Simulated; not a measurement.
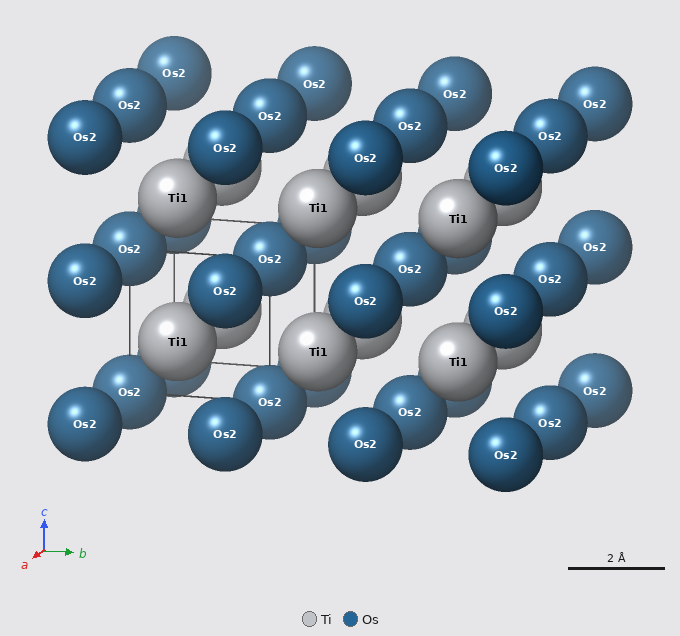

*The structure as given in the input (spheres-only view of the cell of the calculation, repeated 2 × 3 × 2, seen slightly off an axis; atoms are numbered from 1 in the order of the input). An atom can appear more than once, as a periodic image.*

## Single-point calculation of TiOs

TiOs (2 atoms in the cell), computed with DFT LDA, scalar-relativistic, plane waves, PAW, no spin polarisation.

The structure derives from an entry of the Crystallography Open Database. Figures and captions count atoms from 1; the log counts them from 0 in places.

### Input file
```yaml
crystal:
  lattice:
    - [3.08, 0.0, 0.0]
    - [0.0, 3.08, 0.0]
    - [0.0, 0.0, 3.08]
  atoms:
    - { symbol: Ti, position: [0.5, 0.5, 0.5] }
    - { symbol: Os, position: [0.0, 0.0, 0.0] }
basis:
  ecutwfc: 420
kpoints:
  mp_grid: { grid: [6, 6, 6] }
hamiltonian:
  xc: lda
scf:
  occupations: { method: gaussian, width: 0.1 }
output:
  forces: true
  stress: true
  eigenvalues: true
```

Hardware: 1 thread of Arm Neoverse V1, 24 GiB of memory available, shared host.

Launch command:
```bash
dft run input.yaml --threads 1 --pin off --max-ram 3072MiB --backend cpu --events-out ev --progress --plain --runs-dir out
```

### The program's output
```
Engine: dft, aarch64-unknown-linux-gnu
Pseudopotentials: kind: paw
Pseudopotential: Ti, paw, valence charge 12, recommended cutoff 420 eV (normal), Ti.paw
Pseudopotential: Os, paw, valence charge 16, recommended cutoff 420 eV (normal), Os.paw
Functional definition: SPW92
  exchange = slater_x
  correlation = pw_c
Crystal: 2 atoms, lattice volume = 29.218 Å³
Basis set: ecut = 420 eV, 587 PW (Γ)
Bands: 18, of which v1, the nominal top of the filled ones, is band 14 counted from 1 (13 counted from 0)
Symmetry: 48 space group operations
Space group: Pm-3m (ITA 221), of the structure as read, at distance tolerance 3.1e-5 Å
k-points: 20 of 216
Non-local potential: Ti, projectors of the file, l = 0: 3, l = 1: 2, l = 2: 3, l = 3: 1
Non-local potential: Os, projectors of the file, l = 0: 3, l = 1: 2, l = 2: 2, l = 3: 1
PAW form: soft (Blöchl's): semilocal exchange-correlation on the pseudo side does not see the compensation charge
PAW frozen core: Ti, regenerated for the run's functional, and the local potential with it (the file was generated under x = pbe(κ = 0.804, μ = 0.2195149727645171), c = pbe(β = 0.06672455060314922))
PAW frozen core: Os, regenerated for the run's functional, and the local potential with it (the file was generated under x = pbe(κ = 0.804, μ = 0.2195149727645171), c = pbe(β = 0.06672455060314922))
PAW one-centre angular grid: Ti, 590 points (default); XC on 64 Gauss nodes
PAW one-centre angular grid: Os, 590 points (default); XC on 64 Gauss nodes
Initial density: superposition of atomic densities (neutral atoms: chi_scale 0, normalization atom), corrected by the library's trained network
Initial wavefunctions: pseudopotential atomic-orbital guess
Functional: x = slater, c = lda
SCF iter   1: F=—  HF=-13570.186135 eV  |F-HF|=—  |Δ(HF+E_count)|=         —  Δρ=5.15e-3  dr2=2.98e-3  ethr=1.77e-3  ⟨swp⟩=4.2  Hψ=1404  notcnv=0
preconditioner: auto → none  [insulator: Δε(μ)=0.268 eV  Ē_g=4.907 eV  σ=0.100 eV  W_gap=0.75  n_scr=6 (ndim 8)  ℏωp=23.8 eV  f_vac=0.000  D(μ)=0.52/eV (n_scr^D=0)  ε∞_Penn≈24.5]
SCF iter   2: F=—  HF=-13570.186138 eV  |F-HF|=—  |Δ(HF+E_count)|=   3.12e-6  Δρ=2.23e-3  dr2=4.55e-4  ethr=1.06e-5  ⟨swp⟩=2.5  Hψ=732  notcnv=0
SCF iter   3: F=—  HF=-13570.186158 eV  |F-HF|=—  |Δ(HF+E_count)|=   1.98e-5  Δρ=2.92e-4  dr2=7.07e-6  ethr=1.63e-6  ⟨swp⟩=2.0  Hψ=611  notcnv=0
SCF iter   4: F=—  HF=-13570.186158 eV  |F-HF|=—  |Δ(HF+E_count)|=   3.70e-7  Δρ=2.10e-5  dr2=8.30e-8  ethr=2.53e-8  ⟨swp⟩=1.4  Hψ=371  notcnv=0
iter 5 did not close the SCF: its close was put off for the readings that it lacked (scf_convergence_deferred on its scf_iter line)
SCF iter   5: F=-13570.186158 eV  HF=-13570.186158 eV  |F-HF|=1.49e-8  |Δ(HF+E_count)|=   1.50e-9  Δρ=7.69e-6  dr2=1.63e-8  ethr=2.97e-10  ⟨swp⟩=2.0  Hψ=631  notcnv=0
SCF iter   6: F=-13570.186158 eV  HF=-13570.186158 eV  |F-HF|=7.46e-11  |Δ(HF+E_count)|=   6.28e-9  Δρ=9.44e-7  dr2=1.15e-10  ethr=5.81e-11  ⟨swp⟩=2.1  Hψ=1119  notcnv=0
SCF 1 converged in 6 iterations: F = -13570.186158 eV  dr2 = 1.15e-10
  greatest PAW one-centre occupation: 1.000 electrons in one spin orbital (limit 2), on the Os atom at site 1 (counted from 0), in its partial waves of l = 0
SCF converged after 6 iterations
Free energy (F): -13570.186158 eV
Harris-Foulkes:  -13570.186158 eV  (|F-HF|=7.46e-11)
Internal energy: -13570.183538 eV  (E = F + TS)
E sigma→0 (E₀):  -13570.184848 eV
Entropy (-TS):   -0.002620 eV (-1.310 meV/atom)
Fermi energy:    20.099532 eV
--- Per-component energies (eV) ---
  E_band       = -231.951885
  E_kinetic    = 836.423307
  E_local      = -1591.237850  (includes V_loc(G=0)·N_el)
  E_nonlocal   = 14.947075
  E_hartree    = 650.644379
  E_xc         = -362.996847
  E_vxc        = -407.178773  (∫ρ·V_xc dr)
  E_paw        = -9745.810231  (= ΣΔE_a)
  E_vpaw       = -386.194652  (= ΣTr[D̂ρ^β])
  E_aug_tail   = 0.000006  (compensation charges beyond the density's cutoff)
  E_ewald      = -3372.842061
  E_core_change = 0.688684  (= ΣΔE_core)
  E_smearing   = -0.002620  (= −TS)
  E_closure    = -0.000000  (closes the sum)
  Σ components = -13570.186158   (vs F -13570.186158, Δ=0.00e0)
--- Forces (eV/Å), atoms counted from 1 ---
  atom   1  Ti     0.00000000     0.00000000    -0.00000000
  atom   2  Os    -0.00000000     0.00000000    -0.00000000
  max |Σ_I F_I| component: 8.55e-30 eV/Å
--- Stress (GPa, compression-positive) ---
      -10.172356       0.000000       0.000000
        0.000000     -10.172356       0.000000
        0.000000       0.000000     -10.172356
  P = ⅓ Tr σ = -10.1724 GPa (-101.724 kbar)
--- Band table (eV; the first three rows and the last of 20) ---
  k-point 0: bands = ["-65.9967", "-36.3688", "-25.3199", "-25.3199", "-25.3199", "-12.8231", "-12.8231", "-12.8231", "11.5144", "14.7037", "14.7037", "18.6529", "18.6529", "18.6529", "21.8172", "21.8172", "23.6815", "23.6815"]
  k-point 1: bands = ["-65.9953", "-36.3646", "-25.3543", "-25.3154", "-25.3154", "-12.8894", "-12.8237", "-12.8237", "12.1058", "14.9852", "15.1474", "18.5548", "18.5548", "18.8724", "21.2377", "22.0167", "22.6255", "22.6255"]
  k-point 2: bands = ["-65.9925", "-36.3562", "-25.4225", "-25.3064", "-25.3064", "-13.0200", "-12.8250", "-12.8250", "13.5481", "15.7278", "16.1294", "18.4038", "18.4038", "19.4433", "19.9393", "21.2162", "21.2162", "22.2786"]
  k-point 19: bands = ["-65.9803", "-36.3016", "-25.4394", "-25.4394", "-25.4394", "-13.0311", "-13.0311", "-13.0311", "16.3507", "16.3507", "16.3507", "18.4595", "18.4595", "18.4595", "21.2632", "21.2632", "22.9836", "22.9836"]
```

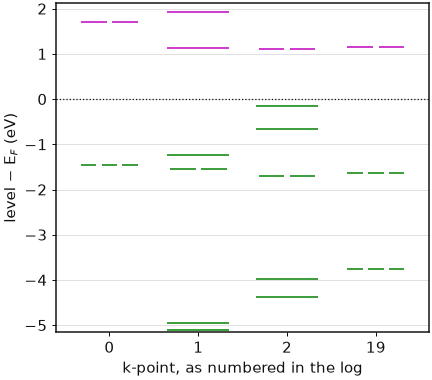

*Kohn–Sham levels near the Fermi level (dotted) at the few k-points that the log prints; levels within 0.02 eV of each other stand side by side.*

The system is metallic on the full mesh.

### Results in brief

| quantity | value |
| --- | --- |
| outcome | converged |
| space group (tolerance 0.01 Å) | Pm-3m (221) |
| electrons treated | 28 |
| free energy | −13570.1862 eV |
| Fermi energy | 20.100 eV |
| gap on the k-point mesh | none (metallic) |
| pressure | −10.17 GPa |
| largest force (length of the vector) | under 0.001 eV/Å |
| wall time | 0.99 s |
| peak memory | 0.28 GiB |

Spin–orbit coupling is left out, which matters for Os. The cell is under a tension of 10.2 GPa at this level, so it is not at its equilibrium volume.
